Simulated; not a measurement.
## Bands by layer and vacuum level of bilayer T-GeI2

How far below the vacuum do the levels of bilayer T-GeI2 lie, and where along the normal do they sit?

Program: an electronic-structure code. Level of theory: DFT, PBEsol, plane-wave PAW, default files, scalar-relativistic, in the first sound run; inputs show where later runs differ. Results are calculated unless marked as measured.

**1. The structure**

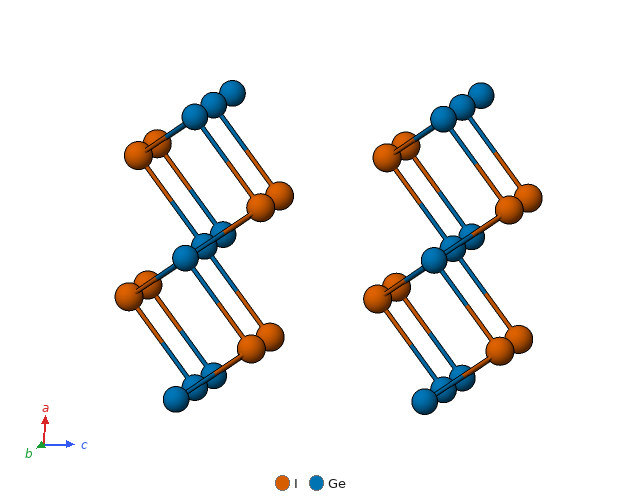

Start, viewed from the side, with the c axis across the page; iodine orange, germanium blue. 2×2×1 cells are drawn. Some periodic images of atoms are drawn too.

The cell holds 6 atoms: 4 I and 2 Ge. Cell: a = 4.130 Å, b = 4.130 Å, c = 25.185 Å, α = 90.0°, β = 90.0°, γ = 120.0°. It derives from GeI2. How the cell was made: sheets cut from a layered crystal; 2 sheets. Regions: L1, 1 atom (1 I); L2, 1 atom (1 Ge); L3, 1 atom (1 I); rest, 3 atoms (2 I and 1 Ge). Vacuum lies along c.

**2. Bands by layer**

This is the main run. States are solved along the surface zone's path and weighed by where they lie along the normal, since photoemission sees the top layers.

input.yaml reads:

```yaml
crystal:
  lattice:
    - [4.1300000002, 0.0, 0.0]
    - [-2.0650000001, 3.5766849178, 0.0]
    - [0.0, 0.0, 25.185]
  atoms:
    - { symbol: I, position: [0.3333333333, 0.6666666667, 0.7004005681] }
    - { symbol: Ge, position: [0.0, 0.0, 0.6310210217] }
    - { symbol: I, position: [0.6666666667, 0.3333333333, 0.5616307524] }
    - { symbol: I, position: [0.3333333333, 0.6666666667, 0.4383692476] }
    - { symbol: Ge, position: [0.0, 0.0, 0.3689789783] }
    - { symbol: I, position: [0.6666666667, 0.3333333333, 0.2995994319] }
kpoints:
  mp_grid: { grid: [6, 6, 1] }
scf:
  occupations: { method: fermi_dirac, width: 0.02 }
  n_extra_bands: 12
hamiltonian:
  xc: pbesol
  pseudopotentials: { kind: paw }
output:
  forces: true
  write_potential: true
  volumetric_format: []
  efg: { contact_densities: true }
  dos:
    projected: true
    de: 0.05
    e_range: [-30, 12]
    method: { smearing: { sigma: 0.12, scheme: gaussian } }
  eigenstates:
    kpoints:
      - [0.33333333, 0.33333333, 0.0]
      - [0.31666667, 0.31666667, 0.0]
      - [0.3, 0.3, 0.0]
      - [0.28333333, 0.28333333, 0.0]
      - [0.26666667, 0.26666667, 0.0]
      - [0.25, 0.25, 0.0]
      # [... 40 more points ...]
      - [0.36666667, 0.26666667, 0.0]
      - [0.35, 0.3, 0.0]
    e_range: [-8.0, 6.0]
    unfold:
      supercell_matrix: [[1, 0, 0], [0, 1, 0], [0, 0, 1]]
      layers:
        axis: 3
        edges: [0.140775, 0.403674, 0.403774, 0.596226, 0.596326, 0.859224]
```

Launch:

```console
> dft run input.yaml --threads 2 --pin off --max-ram 6144MiB --backend cpu --events-out ev --progress --plain --runs-dir out
```

Numbers of over 12 decimals in the logs are rounded to 6 here.

Output:

```text
scf.n_extra_bands = 12 over 48 filled bands (N_el = 96.0): the run solves 60 bands
I: output.efg is read without spin–orbit coupling, which moves field gradients at and beside such atoms by some per cent and up to a factor of two; PAW files take it under magnetization.noncollinear and magnetization.spin_orbit
Engine: dft, aarch64-unknown-linux-gnu
Pseudopotentials: kind: paw
Pseudopotential: I, paw, valence charge 17, recommended cutoff 420 eV (normal), I.paw
Pseudopotential: Ge, paw, valence charge 14, recommended cutoff 420 eV (normal), Ge.paw
Functional definition: PBEsol
  exchange = pbesol_x
  correlation = pbesol_c
Crystal: 6 atoms, lattice volume = 372.025 Å³
Basis set: ecut = 420 eV, 7189 PW (Γ), exchange–correlation on 60×60×360 points (8 copies of the dense FFT grid, shifted against one another)
Bands: 60, of which v1, the nominal top of the filled ones, is band 48 counted from 1 (47 counted from 0)
Symmetry: 12 space group operations
Space group: P-3m1 (ITA 164), of the structure as read, at distance tolerance 7.2e-5 Å
k-points: 7 of 36
Non-local potential: I, projectors of the file, l = 0: 2, l = 1: 2, l = 2: 2, l = 3: 2
Non-local potential: Ge, projectors of the file, l = 0: 2, l = 1: 2, l = 2: 3, l = 3: 1
PAW form: soft (Blöchl's): semilocal exchange-correlation on the pseudo side does not see the compensation charge
PAW frozen core: I, regenerated for the run's functional, and the local potential with it (the file was generated under x = pbe(κ = 0.804, μ = 0.219515), c = pbe(β = 0.066725))
PAW frozen core: Ge, regenerated for the run's functional, and the local potential with it (the file was generated under x = pbe(κ = 0.804, μ = 0.219515), c = pbe(β = 0.066725))
PAW one-centre angular grid: I, 590 points (default); XC on 64 Gauss nodes
PAW one-centre angular grid: Ge, 590 points (default); XC on 64 Gauss nodes
Initial density: superposition of atomic densities (neutral atoms: chi_scale 0, normalization atom), corrected by the library's trained network
Initial wavefunctions: pseudopotential atomic-orbital guess
Functional: x = pbesol(κ = 0.804, μ = 0.123457), c = pbesol(β = 0.046)
SCF iter   1: F=—  HF=-38238.080209 eV  |F-HF|=—  |Δ(HF+E_count)|=         —  Δρ=1.28e-3  dr2=1.42e-2  ethr=1.77e-3  ⟨swp⟩=11.1  Hψ=1987  notcnv=0
preconditioner: auto → Resta (q_TF=auto, 2.177 Å⁻¹)  ε∞=2.4  [insulator: Δε(μ)=1.930 eV  Ē_g=9.810 eV  σ=0.020 eV  W_gap=1.00  n_scr=82 (ndim 8)  ℏωp=11.6 eV  f_vac=0.476  D(μ)=0.00/eV (n_scr^D=0)  ε∞_Penn≈2.4  vacuum switching on, ρ_ref=7.0e-3 e/Å³]
SCF iter   2: F=—  HF=-38238.075710 eV  |F-HF|=—  |Δ(HF+E_count)|=   4.50e-3  Δρ=8.97e-4  dr2=8.22e-3  ethr=1.48e-5  ⟨swp⟩=3.0  Hψ=764  notcnv=0  defer=36
SCF iter   3: F=—  HF=-38238.076089 eV  |F-HF|=—  |Δ(HF+E_count)|=   3.79e-4  Δρ=4.98e-4  dr2=9.06e-3  ethr=8.56e-6  ⟨swp⟩=3.0  Hψ=539  notcnv=0  defer=36
SCF iter   4: F=—  HF=-38238.075605 eV  |F-HF|=—  |Δ(HF+E_count)|=   4.84e-4  Δρ=2.01e-4  dr2=3.24e-4  ethr=8.56e-6  ⟨swp⟩=2.1  Hψ=463  notcnv=0  defer=36
SCF iter   5: F=—  HF=-38238.075839 eV  |F-HF|=—  |Δ(HF+E_count)|=   2.34e-4  Δρ=1.81e-4  dr2=3.45e-4  ethr=3.37e-7  ⟨swp⟩=2.0  Hψ=720  notcnv=0  defer=36
SCF iter   6: F=—  HF=-38238.075776 eV  |F-HF|=—  |Δ(HF+E_count)|=   6.30e-5  Δρ=3.72e-5  dr2=9.86e-6  ethr=3.37e-7  ⟨swp⟩=3.0  Hψ=720  notcnv=0  defer=36
SCF iter   7: F=—  HF=-38238.075797 eV  |F-HF|=—  |Δ(HF+E_count)|=   2.13e-5  Δρ=1.04e-5  dr2=1.25e-6  ethr=1.03e-8  ⟨swp⟩=2.0  Hψ=588  notcnv=0  defer=36
SCF iter   8: F=-38238.075798 eV  HF=-38238.075798 eV  |F-HF|=3.87e-8  |Δ(HF+E_count)|=   7.92e-7  Δρ=3.21e-6  dr2=7.14e-8  ethr=1.04e-10  ⟨swp⟩=18.4  Hψ=3558  notcnv=0
SCF 1 converged in 8 iterations: F = -38238.075798 eV  dr2 = 7.14e-8
  greatest PAW one-centre occupation: 0.999 electrons in one spin orbital (limit 2), on the I atom at site 3 (counted from 0), in its partial waves of l = 2
NSCF: frozen V_eff on 48 k-points
WARN: The input density's exchange-correlation potential varies sharply where the density is thin. Do not read a vacuum level from v_tot or v_xc, or from such a field of the output density. On a cell that repeats whose density bears no net charge and no dipole along the vacuum's axis use v_es (v_loc + v_h of the components); under efield.dipole_correction with no amplitude use v_es + v_field, which holds any external [...]
SCF converged after 8 iterations
Free energy (F): -38238.075798 eV
Harris-Foulkes:  -38238.075798 eV  (|F-HF|=3.87e-8)
Internal energy: -38238.075798 eV  (E = F + TS)
E sigma→0 (E₀):  -38238.075798 eV
Fermi energy:    1.947191 eV
--- Per-component energies (eV) ---
  E_band       = -2354.281189
  E_kinetic    = 975.342038
  E_local      = -71817.043995  (includes V_loc(G=0)·N_el)
  E_nonlocal   = 471.272376
  E_hartree    = 35461.338098
  E_xc         = -657.818936
  E_vxc        = -641.466595  (∫ρ·V_xc dr)
  E_paw        = -22888.461969  (= ΣΔE_a)
  E_vpaw       = -2265.077707  (= ΣTr[D̂ρ^β])
  E_aug_tail   = 0.000618  (compensation charges beyond the density's cutoff)
  E_ewald      = 20213.811532
  E_core_change = 3.484441  (= ΣΔE_core)
  E_smearing   = -0.000000  (= −TS)
  E_closure    = 0.000000  (closes the sum)
  Σ components = -38238.075798   (vs F -38238.075798, Δ=0.00e0)
--- Forces (eV/Å), atoms counted from 1 ---
  atom   1  I      0.00000000    -0.00000000     0.05986499
  atom   2  Ge     0.00000000     0.00000000     0.03226451
  atom   3  I      0.00000000     0.00000000     0.03690740
  atom   4  I      0.00000000    -0.00000000    -0.03690740
  atom   5  Ge    -0.00000000    -0.00000000    -0.03226451
  atom   6  I      0.00000000     0.00000000    -0.05986499
  max |Σ_I F_I| component: 7.52e-18 eV/Å
--- PAW observables at the nuclei: V_zz in 10²¹ V/m², potentials from the cell's mean, atoms counted from 1 ---
  atom   1  I  V_zz =    +2.697283   η = 0.0000   by run symmetry: allowed
            electrostatic potential = -8881.440228 V   contact ρ = 1601692.388445 e/Å³
  atom   2  Ge V_zz =    +0.311251   η = 0.0000   by run symmetry: allowed
            electrostatic potential = -4313.723518 V   contact ρ = 209914.919697 e/Å³
  atom   3  I  V_zz =    +3.587808   η = 0.0000   by run symmetry: allowed
            electrostatic potential = -8881.401978 V   contact ρ = 1601695.947131 e/Å³
  atom   4  I  V_zz =    +3.587808   η = 0.0000   by run symmetry: allowed
            electrostatic potential = -8881.401978 V   contact ρ = 1601695.947131 e/Å³
  atom   5  Ge V_zz =    +0.311251   η = 0.0000   by run symmetry: allowed
            electrostatic potential = -4313.723518 V   contact ρ = 209914.919697 e/Å³
  atom   6  I  V_zz =    +2.697283   η = 0.0000   by run symmetry: allowed
            electrostatic potential = -8881.440228 V   contact ρ = 1601692.388445 e/Å³
--- Band table (eV; the first three rows and the last of 7) ---
  k-point 0: bands = [... 44 lower, -0.0301, -0.0301, 0.0654, 0.8575, 2.9025, 3.0751, 3.4756, 3.4756, ... 8 higher]
  k-point 1: bands = [... 44 lower, -0.1215, 0.0424, 0.7487, 0.9560, 3.2476, 3.5694, 3.7997, 3.9590, ... 8 higher]
  k-point 2: bands = [... 44 lower, -0.3672, -0.1363, 0.0110, 0.3546, 3.5438, 3.8951, 4.1517, 4.2439, ... 8 higher]
  k-point 6: bands = [... 44 lower, -0.5447, -0.5447, 0.1370, 0.6304, 4.0215, 4.0215, 4.6760, 4.7449, ... 8 higher]
```

Elapsed: 27 s, on 2 threads of Arm Neoverse V2, shared host; peak memory 0.95 GiB.

In the SCF lines HF is the Harris–Foulkes energy and dr2 the Hartree energy of the density residual, in eV; the loop may stop once dr2 is under the threshold and the program's other checks hold. Hψ counts applications of the Hamiltonian.

This step gave:

| Item | Value |
| --- | --- |
| free energy | -38238.0758 eV |
| Fermi energy | 1.947 eV |
| symmetry operations | 12 |
| gap on the k-mesh | 1.947 eV |
| zero of energy | valence-band maximum |
| share of occupied states in no projected shell | 0.0036 of the occupied states in the window |
| ionisation potential, upper face | 5.555 eV |
| upper vacuum level less the lowest empty level (Kohn–Sham affinity) | 3.609 eV |
| ionisation potential, lower face | 5.555 eV |

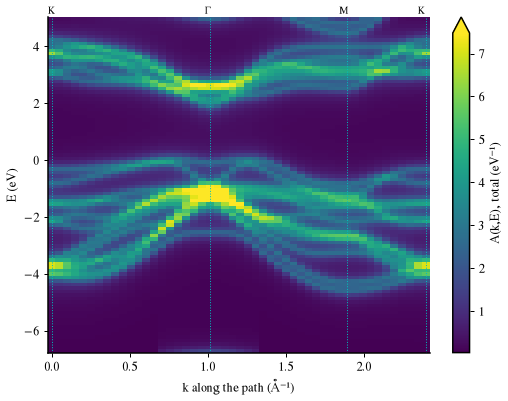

A(k,E), total over k along the path and E. Zero: valence-band maximum.

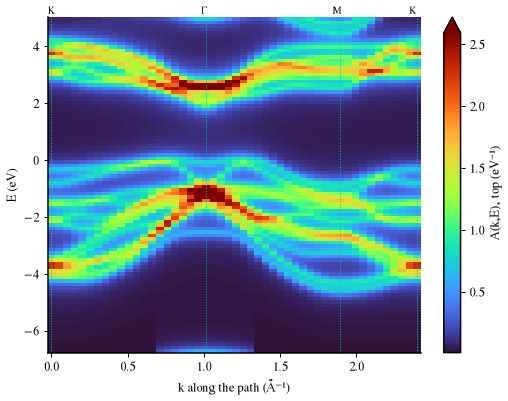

A(k,E), top over k along the path and E. Zero: valence-band maximum.

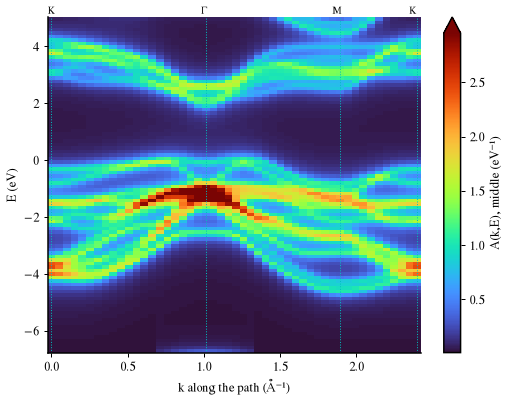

A(k,E), middle over k along the path and E. Zero: valence-band maximum.

Peaks of A(k,E) at the labelled points: for each region the eleven nearest the zero at most, each over 6 % of that point's highest, and the highest may be left out; weight and spread sum the levels within three half widths or 0.3 eV, so near peaks share levels. Peaks of the spectral function, the first 40 of 77 rows:

| point | weight on | E (eV) | A (1/eV) | weight near the peak | rms spread of levels (eV) |
| --- | --- | --- | --- | --- | --- |
| K | total | -4.01 | 5.589 | 5 | 0.162 |
| K | total | -3.69 | 7.804 | 6 | 0.197 |
| K | total | -2.13 | 4.63 | 2 | 0 |
| K | total | -1.51 | 4.668 | 2 | 0 |
| K | total | -0.83 | 2.593 | 1 | 0 |
| K | total | -0.33 | 2.445 | 1 | 0 |
| K | total | 3.07 | 4.585 | 2 | 0 |
| K | total | 3.77 | 6.519 | 4 | 0.192 |
| K | total | 4.19 | 2.915 | 3 | 0.196 |
| K | top | -4.01 | 1.636 | 1.573 | 0.159 |
| K | top | -3.69 | 2.574 | 1.877 | 0.191 |
| K | top | -2.13 | 1.508 | 0.657 | 0 |
| K | top | -1.51 | 1.341 | 0.568 | 0 |
| K | top | -0.83 | 0.788 | 0.305 | 0 |
| K | top | -0.33 | 0.729 | 0.297 | 0 |
| K | top | 3.07 | 1.73 | 0.758 | 0 |
| K | top | 3.77 | 2.387 | 1.422 | 0.185 |
| K | top | 4.19 | 0.975 | 1.086 | 0.19 |
| K | middle | -4.01 | 2.314 | 1.851 | 0.164 |
| K | middle | -3.71 | 2.66 | 2.243 | 0.207 |
| K | middle | -2.13 | 1.613 | 0.686 | 0 |
| K | middle | -1.51 | 1.984 | 0.864 | 0 |
| K | middle | -0.83 | 1.016 | 0.389 | 0 |
| K | middle | -0.33 | 0.986 | 0.406 | 0 |
| K | middle | 3.07 | 1.123 | 0.482 | 0 |
| K | middle | 3.77 | 1.741 | 1.153 | 0.207 |
| K | middle | 4.19 | 0.963 | 0.826 | 0.206 |
| Γ | total | -2.55 | 2.43 | 1 | 0 |
| Γ | total | -1.25 | 10.63 | 10 | 0.221 |
| Γ | total | -1.05 | 11.13 | 9 | 0.162 |
| Γ | total | -0.11 | 2.62 | 1 | 0 |
| Γ | total | 2.09 | 3.972 | 4 | 0.251 |
| Γ | total | 2.57 | 7.452 | 4 | 0.067 |
| Γ | top | -2.55 | 0.627 | 0.25 | 0 |
| Γ | top | -1.07 | 3.618 | 2.733 | 0.154 |
| Γ | top | -0.11 | 0.788 | 0.296 | 0 |
| Γ | top | 2.09 | 1.376 | 1.474 | 0.251 |
| Γ | top | 2.59 | 2.946 | 1.596 | 0.067 |
| Γ | middle | -2.55 | 1.173 | 0.5 | 0 |
| Γ | middle | -1.31 | 4.424 | 3.762 | 0.203 |

The DOS has structure finer than the step of the table below, so its rows give means over 2 eV, whole bins alone (the curve runs from -26.2 to 6.32 eV). Peaks (eV: height): total -24.3: 88.5, -12.1: 14.0; I 5p -3.2: 5.62, -1.9: 8.69, -1.5: 9.20, -0.6: 4.32; I 5s -12.1: 13.1; Ge 4s -7.8: 5.31, -7.4: 2.77, -0.6: 1.09; Ge 4p -12.3: 0.939, -3.2: 1.86, 3.0: 6.07.

The DOS by E, zero at the valence-band maximum; means over each step; values in states/eV/cell:

| E (eV) | total | I 5p | I 5s | Ge 4s | Ge 4p | Ge 3d |
| --- | --- | --- | --- | --- | --- | --- |
| -24 | 10.0 | 0.00166 | 8.5e-4 | 0 | 7.5e-5 | 10.00 |
| -22 | 0 | 0 | 0 | 0 | 0 | 0 |
| -20 | 0 | 0 | 0 | 0 | 0 | 0 |
| -18 | 0 | 0 | 0 | 0 | 0 | 0 |
| -16 | 0 | 0 | 0 | 0 | 0 | 0 |
| -14 | 0.271 | 0.00615 | 0.216 | 0.0396 | 0.00883 | 0 |
| -12 | 3.73 | 0.0309 | 3.34 | 0.102 | 0.250 | 8.7e-4 |
| -10 | 0 | 0 | 0 | 0 | 0 | 0 |
| -8 | 1.84 | 0.420 | 0.146 | 1.27 | 3.1e-4 | 0 |
| -6 | 0.158 | 0.0358 | 0.0289 | 0.0924 | 3.6e-5 | 0 |
| -4 | 3.38 | 2.35 | 0.0505 | 0.0210 | 0.941 | 2.2e-4 |
| -2 | 6.50 | 5.62 | 0.0461 | 0.0855 | 0.704 | 0.00128 |
| 0 | 2.12 | 1.68 | 0.00439 | 0.369 | 0.0334 | 1.9e-4 |
| 2 | 1.92 | 0.435 | 0.0639 | 0.00240 | 1.29 | 0 |
| 4 | 4.43 | 1.27 | 0.0867 | 0.00296 | 2.41 | 0 |

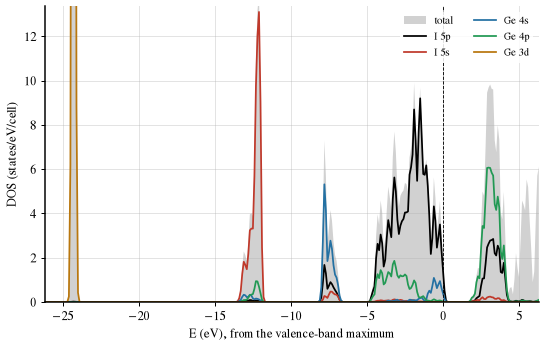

DOS, plotted against E. The peaks of deep states run off the scale.

Simulated valence spectra by photon energy, shown to 13 eV, since a deeper line would dwarf them at some energies; the 100 % can be that line's tail at the edge; this run's widths, added to any smearing of the DOS itself: Gaussian 0.1 eV, Lorentzian 0.05 eV plus 0.03 an eV of depth. The intensity by binding energy, zero at the valence-band maximum; values in % of the maximum within 13 eV:

| binding energy (eV) | 21.2 eV | 150 eV | 400 eV | 1486.7 eV | 9251.7 eV |
| --- | --- | --- | --- | --- | --- |
| -1 | 0.598 | 1.11 | 1.14 | 0.786 | 0.407 |
| 0 | 19.9 | 15.5 | 21.0 | 24.0 | 14.3 |
| 1 | 64.9 | 40.5 | 55.7 | 63.7 | 35.6 |
| 2 | 91.1 | 56.9 | 76.7 | 83.1 | 43.9 |
| 3 | 51.5 | 32.9 | 47.7 | 53.5 | 28.3 |
| 4 | 32.5 | 21.5 | 31.2 | 33.9 | 17.4 |
| 5 | 1.96 | 2.69 | 3.10 | 2.61 | 1.41 |
| 6 | 0.759 | 2.56 | 2.62 | 1.93 | 1.24 |
| 7 | 5.21 | 17.3 | 20.0 | 20.8 | 15.8 |
| 8 | 4.91 | 16.1 | 19.0 | 19.7 | 14.3 |
| 9 | 0.360 | 3.32 | 3.17 | 2.08 | 1.50 |
| 10 | 0.166 | 3.80 | 3.49 | 2.19 | 1.75 |
| 11 | 0.105 | 7.29 | 6.89 | 5.42 | 5.00 |
| 12 | - | 85.1 | 84.3 | 83.5 | 83.3 |

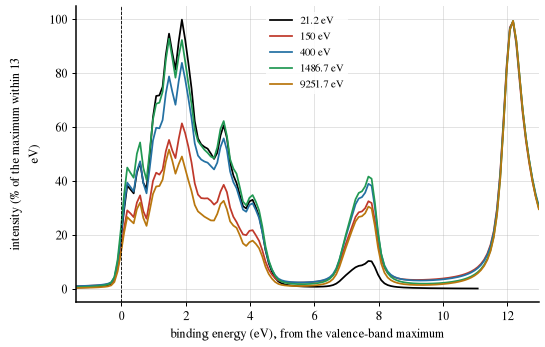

Intensity, plotted against binding energy.

Maxima picked by a test of local sharpness, so broad peaks and shoulders can be missing; peaks within 0.45 eV of a curve's cut are left out. Valence peaks, by row, the first 40 of 46 rows:

| photon energy (eV) | binding energy (eV) | height (% of the maximum within 13 eV) | main shell | its share (%) |
| --- | --- | --- | --- | --- |
| 21.2 | 7.709 | 10.51 | I 5p | 99.57 |
| 21.2 | 4.059 | 33.45 | I 5p | 86.93 |
| 21.2 | 3.209 | 60.66 | I 5p | 90.25 |
| 21.2 | 1.859 | 100 | I 5p | 96.83 |
| 21.2 | 1.509 | 94.69 | I 5p | 98.9 |
| 21.2 | 1.109 | 72.34 | I 5p | 99.27 |
| 21.2 | 0.5588 | 47.42 | I 5p | 99.07 |
| 21.2 | 0.2088 | 39.36 | I 5p | 99.27 |
| 150 | 24.26 | 2685 | Ge 3d | 100 |
| 150 | 12.16 | 100 | I 5s | 93.93 |
| 150 | 7.709 | 32.98 | Ge 4s | 68.05 |
| 150 | 4.059 | 22.04 | I 5p | 72 |
| 150 | 3.209 | 38.64 | I 5p | 78.26 |
| 150 | 1.909 | 61.42 | I 5p | 91.01 |
| 150 | 1.459 | 55.2 | I 5p | 93.09 |
| 150 | 1.109 | 43.2 | I 5p | 93.2 |
| 150 | 0.5588 | 35.16 | I 5p | 73.99 |
| 150 | 0.2088 | 29.93 | I 5p | 72.73 |
| 400 | 24.26 | 2172 | Ge 3d | 99.99 |
| 400 | 12.16 | 100 | I 5s | 93 |
| 400 | 7.709 | 39.58 | Ge 4s | 67.9 |
| 400 | 4.059 | 32.09 | I 5p | 71.8 |
| 400 | 3.159 | 55.78 | I 5p | 77.74 |
| 400 | 1.859 | 83.93 | I 5p | 90.85 |
| 400 | 1.509 | 78.79 | I 5p | 94.14 |
| 400 | 1.109 | 60.11 | I 5p | 94.39 |
| 400 | 0.5588 | 48 | I 5p | 77.43 |
| 400 | 0.2088 | 40.49 | I 5p | 76.31 |
| 1487 | 24.26 | 416 | Ge 3d | 99.97 |
| 1487 | 12.16 | 100 | I 5s | 95.41 |
| 1487 | 7.709 | 42.34 | Ge 4s | 68.6 |
| 1487 | 4.059 | 35.09 | I 5p | 79.35 |
| 1487 | 3.159 | 62.43 | I 5p | 83.54 |
| 1487 | 1.859 | 92.79 | I 5p | 93.25 |
| 1487 | 1.509 | 92.89 | I 5p | 95.98 |
| 1487 | 0.5588 | 55.14 | I 5p | 80.15 |
| 1487 | 0.2088 | 46.18 | I 5p | 79.01 |
| 9252 | 24.26 | 12.7 | Ge 3d | 99.21 |
| 9252 | 12.16 | 100 | I 5s | 98.26 |
| 9252 | 7.709 | 30.97 | Ge 4s | 71.76 |

From the valence-band maximum. Table of planar mean, electrostatic potential by z:

| z (Å) | planar mean, electrostatic potential (eV) |
| --- | --- |
| 0.0 | 5.56 |
| 2.5 | 5.56 |
| 5.0 | 5.53 |
| 7.5 | -0.766 |
| 10.0 | -1.72 |
| 12.5 | 4.47 |
| 15.0 | -1.62 |
| 17.5 | -1.02 |
| 20.0 | 5.51 |
| 22.5 | 5.56 |
| 25.0 | 5.56 |

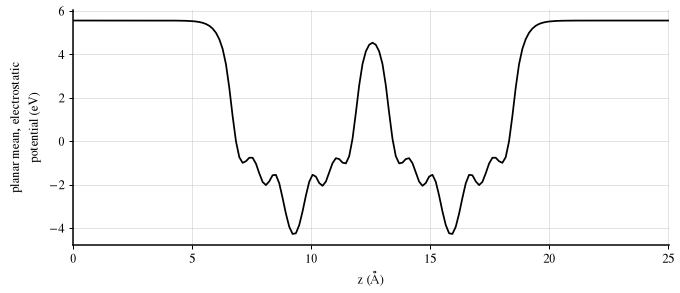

Planar mean, electrostatic potential against z.

The intensity has structure finer than the step of the table below, so its rows give means over 2 eV, whole bins alone (the curve runs from -26.2 to 1.42 eV). Peaks (eV: height): Ge K-beta valence -12.3: 19.9, -3.2: 100.0; Ge K-beta valence, E along x -12.4: 19.4, -3.1: 100; Ge K-beta valence, E along y -12.4: 19.4, -3.1: 100; Ge K-beta valence, E along z -12.2: 21.1, -3.2: 99.6; Ge L3-N1 -7.6: 99.8, -0.5: 33.8.

Shapes are the site's partial DOS without matrix elements, which overweights lines from ligand s bands. Intensity against emission energy less the core level's binding energy, zero at the valence-band maximum; means over each step; values in % of the unpolarised maximum:

| emission energy less the core level's binding energy (eV) | Ge K-beta valence | Ge K-beta valence, E along x | Ge K-beta valence, E along y | Ge K-beta valence, E along z | Ge L3-N1 |
| --- | --- | --- | --- | --- | --- |
| -24 | 0.565 | 0.564 | 0.564 | 0.566 | 0.203 |
| -22 | 0.735 | 0.733 | 0.733 | 0.739 | 0.268 |
| -20 | 1.02 | 1.02 | 1.02 | 1.02 | 0.374 |
| -18 | 1.57 | 1.57 | 1.57 | 1.57 | 0.575 |
| -16 | 3.01 | 3.04 | 3.04 | 2.96 | 1.11 |
| -14 | 9.25 | 9.42 | 9.42 | 8.89 | 4.87 |
| -12 | 17.3 | 16.8 | 16.8 | 18.3 | 8.07 |
| -10 | 8.19 | 7.91 | 7.91 | 8.75 | 9.13 |
| -8 | 8.61 | 8.44 | 8.44 | 8.94 | 69.0 |
| -6 | 23.8 | 23.1 | 23.1 | 25.1 | 27.6 |
| -4 | 80.3 | 79.4 | 79.4 | 82.1 | 6.13 |
| -2 | 73.7 | 75.1 | 75.1 | 71.0 | 12.9 |
| 0 | 22.4 | 23.5 | 23.5 | 20.0 | 22.7 |

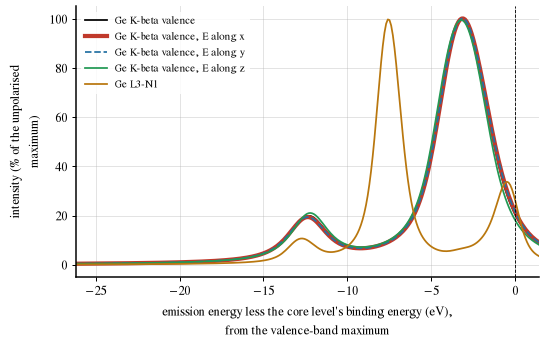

Intensity, plotted against emission energy less the core level's binding energy.

(Continued in part 2 of 2.)

[Logs are printed without paths, hosts, clocks, repeated set-up lines and the standing remarks that a program may print on its own settings, such as how far it seeks lower states.]

[Hosts, paths, dates, database ids (printed as entryN), source tags and the programs' standing remarks are cut or masked in the printed files.]

[Maps of the electrostatic potential energy from the program leave out the sawtooth potential of an applied field or a dipole correction, so their vacuum need not be flat; work functions include it.]
